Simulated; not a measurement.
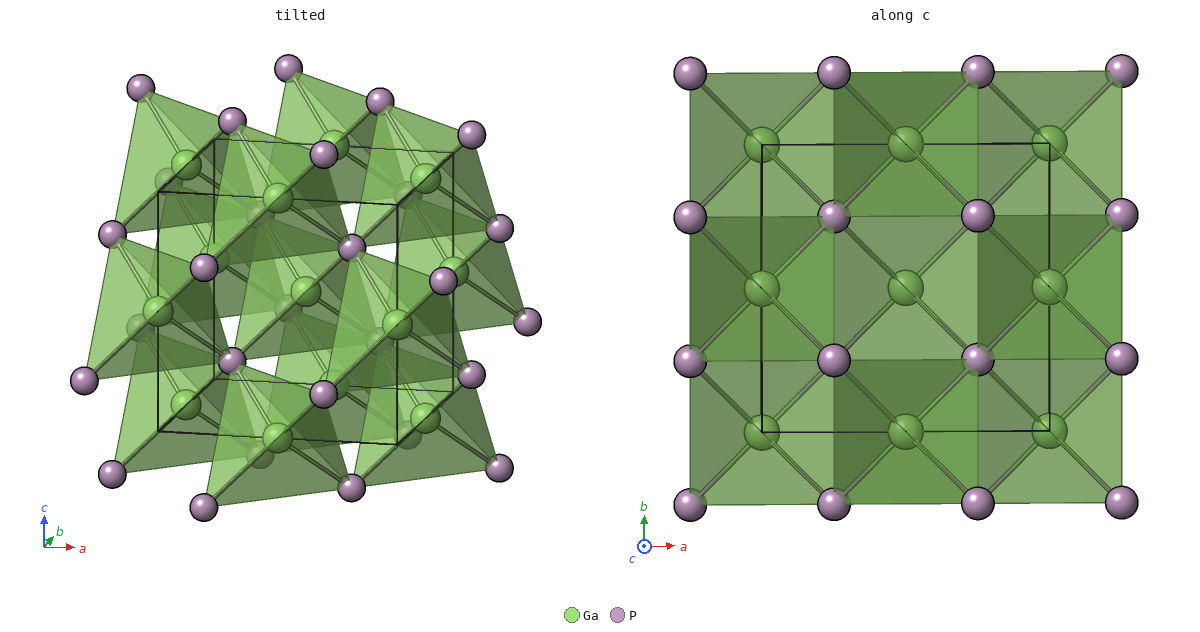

An orthographic polyhedral view of the structure, slightly off an axis and along the c axis. The parallelepiped is the drawn cell (a repeat of the simulation cell). Some neighbours outside the box are added.

Summary of the structure:

It has the composition GaP. Strictly the space group is R3m (No. 160, within 0.01 Å). It is a distorted form of a face-centred cubic structure, space group F-43m (No. 216) within 0.25 Å: zinc blende (sphalerite type). Counting shared atoms by their share gives 4 Ga, 4 P, or 8 atoms. The polyhedra are GaP4 tetrahedra; they share corners. Ga is coordinated by four P in a tetrahedral arrangement. P is coordinated by four Ga in a tetrahedral arrangement. The bonds build a three-dimensional framework.

Origin of the cell: a structure as deposited in the Crystallography Open Database. The cell was then strained or its atoms displaced on purpose. An electronic-structure calculation with the program was run on it.

Time and hardware: the PBEsol single point behind this (2 atoms in its input) took 5.6 s on one thread (processor not recorded). The program was a development build.
